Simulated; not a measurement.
## ZrS$_{3}$: single-point calculation

The run: single-point calculation of ZrS$_{3}$ (8 atoms in the cell). Method and program: DFT r2SCAN, scalar-relativistic, plane waves, PAW, no spin polarisation.

The structure derives from a Materials Project entry. It belongs to a series of runs on one base structure; here: band edges sought over the zone. Figures and captions count atoms from 1; the log counts them from 0 in places.

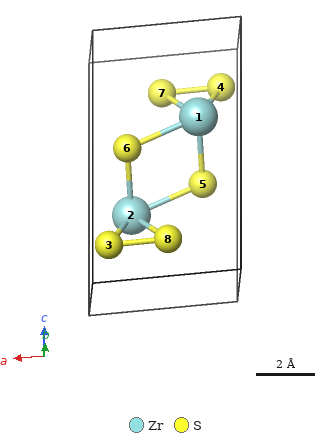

The structure as given in the input (ball-and-stick view of the cell of the calculation, seen at an oblique angle; atoms are numbered from 1 in the order of the input). An atom can appear more than once, as a periodic image. Near neighbours in the periodic cell (some may lie outside the picture): Zr has 8 S at 2.61 to 2.74 Å; S has 1 S at 2.07 Å and 2 Zr at 2.62 Å; S has 4 Zr at 2.61 to 2.74 Å.

Summary

| quantity | value |
| --- | --- |
| outcome | converged |
| space group (tolerance 0.01 Å) | P2₁/m (11) |
| electrons treated | 60 |
| free energy | −13836.3137 eV |
| Fermi energy | 7.415 eV |
| gap on the k-point mesh | 1.47 eV |
| gap on the band path | 1.47 eV |
| pressure | 0.00 GPa |
| largest force (length of the vector) | 0.001 eV/Å |
| hardware | 2 threads of Intel Xeon (Sapphire Rapids), 16 GiB of memory available, shared host |
| wall time | 44 s (CPU time 87 s) |
| peak memory | 1 GiB |

Input
```yaml
crystal:
  lattice:
    - [5.1850642636, 0.0, 0.0]
    - [0.0, 3.649717249, 0.0]
    - [-1.0133625829, 0.0, 9.169373658]
  atoms:
    - { symbol: Zr, position: [0.280010613, 0.75, 0.6507692274] }
    - { symbol: Zr, position: [0.719989387, 0.25, 0.3492307726] }
    - { symbol: S, position: [0.8838695753, 0.75, 0.177141629] }
    - { symbol: S, position: [0.1161304247, 0.25, 0.822858371] }
    - { symbol: S, position: [0.2393363123, 0.25, 0.4472285381] }
    - { symbol: S, position: [0.7606636877, 0.75, 0.5527714619] }
    - { symbol: S, position: [0.5143903905, 0.25, 0.8210989689] }
    - { symbol: S, position: [0.4856096095, 0.75, 0.1789010311] }
basis:
  ecutwfc: 500
kpoints:
  mp_grid: { grid: [6, 8, 4] }
  band_path: { path: [VBM, CBM], npoints: 2 }
hamiltonian:
  xc: r2scan
scf:
  occupations: { method: gaussian, width: 0.02 }
output:
  forces: true
  stress: true
  eigenvalues: true
checkpoint:
  read: start.run
  write: ck
  compress: false
  write_wavefunctions: false
  write_every: 100000
```

Launched with:
```bash
dft run input.yaml --threads 2 --pin off --max-ram 5120MiB --backend cpu --events-out ev --progress --plain --runs-dir out
```

What the program printed
```
Engine: dft, x86_64-unknown-linux-gnu
Pseudopotentials: kind: paw
Pseudopotential: Zr, paw, valence charge 12, recommended cutoff 500 eV (meta_gga), Zr.paw
Pseudopotential: S, paw, valence charge 6, recommended cutoff 500 eV (meta_gga), S.paw
Functional definition: r2SCAN
  parameter k0 = 0.174
  parameter k1 = 0.065
  parameter a1 = 4.9479
  exchange = r2scan_x(k0 = k0, k1 = k1, a1 = a1)
  correlation = r2scan_c
Crystal: 8 atoms, lattice volume = 173.521 Å³
Basis set: ecut = 500 eV, 4429 PW (Γ), exchange–correlation on 160×108×288 points (64 copies of the dense FFT grid, shifted against one another)
Bands: 38, of which v1, the nominal top of the filled ones, is band 30 counted from 1 (29 counted from 0)
Symmetry: 4 space group operations
Space group: P21/m (ITA 11), of the structure as read, at distance tolerance 5.6e-5 Å
k-points: 70 of 192
Non-local potential: Zr, projectors of the file, l = 0: 3, l = 1: 2, l = 2: 2, l = 3: 2
Non-local potential: S, projectors of the file, l = 0: 2, l = 1: 2, l = 2: 2
PAW form: soft (Blöchl's): semilocal exchange-correlation on the pseudo side does not see the compensation charge
PAW frozen core: Zr, regenerated for the run's functional (the file was generated under x = pbe(κ = 0.804, μ = 0.2195149727645171), c = pbe(β = 0.06672455060314922))
PAW frozen core: S, regenerated for the run's functional (the file was generated under x = pbe(κ = 0.804, μ = 0.2195149727645171), c = pbe(β = 0.06672455060314922))
PAW one-centre angular grid: Zr, 590 points (default); XC on 160 Gauss nodes
PAW one-centre angular grid: S, 302 points (default); XC on 160 Gauss nodes
Initial density: read from a saved state, or passed on in memory by an earlier SCF of this step, an earlier step, the calling program or the single point that the run made first
Initial wavefunctions: pseudopotential atomic-orbital guess
Functional: x = r2scan, c = r2scan; τ floored in thin density (d = 2e-4 eV/Å³)
iter 1 solved again at ethr=1.62e-7 eV; its pass at ethr=3.10e-3 eV (dr2=9.74e-5 eV) is discarded
SCF iter   1: F=—  HF=-13836.313664 eV  |F-HF|=—  |Δ(HF+E_count)|=         —  Δρ=1.58e-6  dr2=5.68e-9  dr2_τ=2.01e-10  ethr=1.62e-7  ⟨swp⟩=3.0  Hψ=19516  notcnv=0
eigensolver tolerance schedule: the retry pair's looser diagonalisation over-reported the residual by 17131.69 of it (diagonalisation noise at 8.69 of the residual, at the tolerance the schedule requests for it); recorded, not acted on — ethr = c·dr2/N_el stays at c = 1.0e-1
preconditioner: auto → Resta (q_TF=auto, 2.286 Å⁻¹)  ε∞=5.4  [insulator: Δε(μ)=1.473 eV  Ē_g=8.953 eV  σ=0.020 eV  W_gap=1.00  n_scr=40 (ndim 8)  ℏωp=18.7 eV  f_vac=0.027  D(μ)=0.00/eV (n_scr^D=0)  ε∞_Penn≈5.4]
SCF iter   2: F=-13836.313664 eV  HF=-13836.313664 eV  |F-HF|=1.40e-10  |Δ(HF+E_count)|=   7.98e-8  Δρ=9.56e-7  dr2=2.53e-9  dr2_τ=1.55e-10  ethr=9.47e-12  ⟨swp⟩=7.5  Hψ=12331  notcnv=0
SCF 1 converged in 2 iterations: F = -13836.313664 eV  dr2 = 2.53e-9
  greatest PAW one-centre occupation: 0.988 electrons in one spin orbital (limit 2), on the Zr atom at site 1 (counted from 0), in its partial waves of l = 0
NSCF: frozen V_eff on 80 k-points
NSCF: frozen V_eff on 80 k-points
NSCF: frozen V_eff on 80 k-points
NSCF: frozen V_eff on 80 k-points
NSCF: frozen V_eff on 46 k-points
NSCF: frozen V_eff on 14 k-points
NSCF: frozen V_eff on 27 k-points
NSCF: frozen V_eff on 19 k-points
NSCF: frozen V_eff on 27 k-points
NSCF: frozen V_eff on 5 k-points
NSCF: frozen V_eff on 3 k-points
SCF converged after 2 iterations
Free energy (F): -13836.313664 eV
Harris-Foulkes:  -13836.313664 eV  (|F-HF|=1.40e-10)
Internal energy: -13836.313664 eV  (E = F + TS)
E sigma→0 (E₀):  -13836.313664 eV
Fermi energy:    7.415025 eV
--- Per-component energies (eV) ---
  E_band       = -368.723939
  E_kinetic    = 1305.244495
  E_local      = -3201.423208  (includes V_loc(G=0)·N_el)
  E_nonlocal   = 325.333909
  E_hartree    = 1166.217610
  E_xc         = -864.051297
  E_vxc        = -991.686769  (∫ρ·V_xc dr)
  E_paw        = -9597.105072  (= ΣΔE_a)
  E_vpaw       = -189.959244  (= ΣTr[D̂ρ^β])
  E_aug_tail   = 0.000024  (compensation charges beyond the density's cutoff)
  E_vtau       = 51.332831  (kinetic-family band-sum trace: ∫τ·v_τ [+ j·A + Jᵃ·Aᵃ] dr)
  E_ewald      = -2969.542041
  E_core_change = -0.988084  (= ΣΔE_core)
  E_smearing   = -0.000000  (= −TS)
  E_closure    = -0.000000  (closes the sum)
  Σ components = -13836.313664   (vs F -13836.313664, Δ=0.00e0)
--- Forces (eV/Å), atoms counted from 1 ---
  atom   1  Zr     0.00043199    -0.00000000     0.00033400
  atom   2  Zr    -0.00043199     0.00000000    -0.00033400
  atom   3  S     -0.00030371     0.00000000    -0.00073411
  atom   4  S      0.00030371    -0.00000000     0.00073411
  atom   5  S      0.00030344    -0.00000000    -0.00008667
  atom   6  S     -0.00030344     0.00000000     0.00008667
  atom   7  S     -0.00015809     0.00000000    -0.00043749
  atom   8  S      0.00015809    -0.00000000     0.00043749
  max |Σ_I F_I| component: 0.00e0 eV/Å
--- Stress (GPa, compression-positive) ---
       -0.000645      -0.000000      -0.127072
       -0.000000      -0.000065       0.000000
       -0.127072       0.000000       0.012868
  P = ⅓ Tr σ = 0.0041 GPa (0.041 kbar)
--- Band table (eV; the first three rows and the last of 70) ---
  k-point 0: bands = ["-43.6246", "-43.6214", "-21.0779", "-21.0355", "-20.9239", "-20.9132", "-20.8622", "-20.8343", "-8.8689", "-8.6516", "-6.1556", "-5.0393", "-3.7068", "-3.6523", "0.9896", "1.2635", "2.1093", "2.3724", "2.4186", "3.0676", "3.1948", "4.3594", "4.7013", "5.6774", "6.2290", "6.2359", "6.2627", "6.3691", "6.5146", "6.6786", "8.2460", "8.6233", "10.3558", "10.4313", "10.8205", "11.0536", "11.1411", "11.2056"]
  k-point 1: bands = ["-43.6246", "-43.6214", "-21.0779", "-21.0356", "-20.9239", "-20.9132", "-20.8622", "-20.8343", "-8.8411", "-8.6839", "-6.1484", "-5.0393", "-3.7083", "-3.6507", "1.0374", "1.2808", "1.7068", "2.3944", "2.8023", "3.0773", "3.1798", "4.4176", "4.7200", "5.5256", "6.1082", "6.2462", "6.3579", "6.4059", "6.4921", "6.6489", "8.1895", "8.6915", "10.3437", "10.4508", "10.7852", "11.0597", "11.1171", "11.1447"]
  k-point 2: bands = ["-43.6246", "-43.6214", "-21.0778", "-21.0356", "-20.9239", "-20.9132", "-20.8622", "-20.8343", "-8.7889", "-8.7405", "-6.1412", "-5.0393", "-3.7098", "-3.6491", "1.1350", "1.2881", "1.4418", "2.3952", "3.0269", "3.0906", "3.1612", "4.5263", "4.7389", "5.3187", "6.0682", "6.2600", "6.3428", "6.4698", "6.4871", "6.6070", "8.1514", "8.7421", "10.3313", "10.4713", "10.7638", "11.0518", "11.0808", "11.1032"]
  k-point 69: bands = ["-43.6117", "-43.6117", "-21.1422", "-21.1422", "-21.0027", "-21.0027", "-20.8319", "-20.8319", "-8.3219", "-8.3219", "-5.2384", "-5.2384", "-4.2146", "-4.2146", "1.6484", "1.6484", "2.9354", "2.9354", "3.3500", "3.3500", "3.5247", "3.5247", "3.7704", "3.7704", "4.8248", "4.8248", "5.1907", "5.1907", "5.7170", "5.7170", "8.9578", "8.9578", "10.2933", "10.2933", "10.5432", "10.5432", "11.2086", "11.2086"]
```

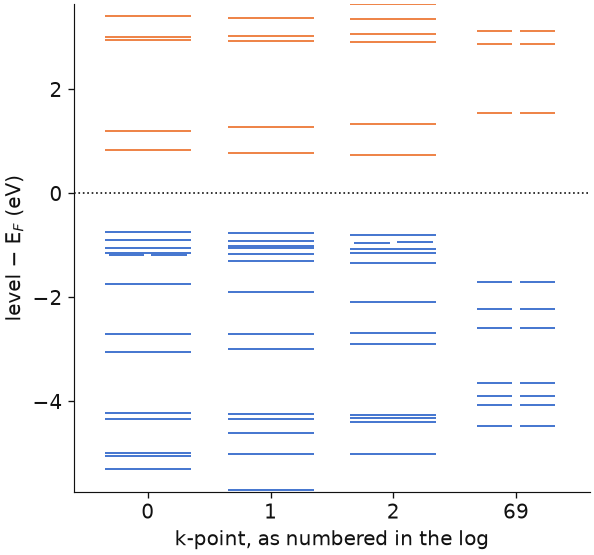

Kohn–Sham levels near the Fermi level (dotted) at the few k-points that the log prints; levels within 0.02 eV of each other stand side by side. Among these points the highest filled and lowest empty levels are 1.47 eV apart, which is the gap on the mesh.
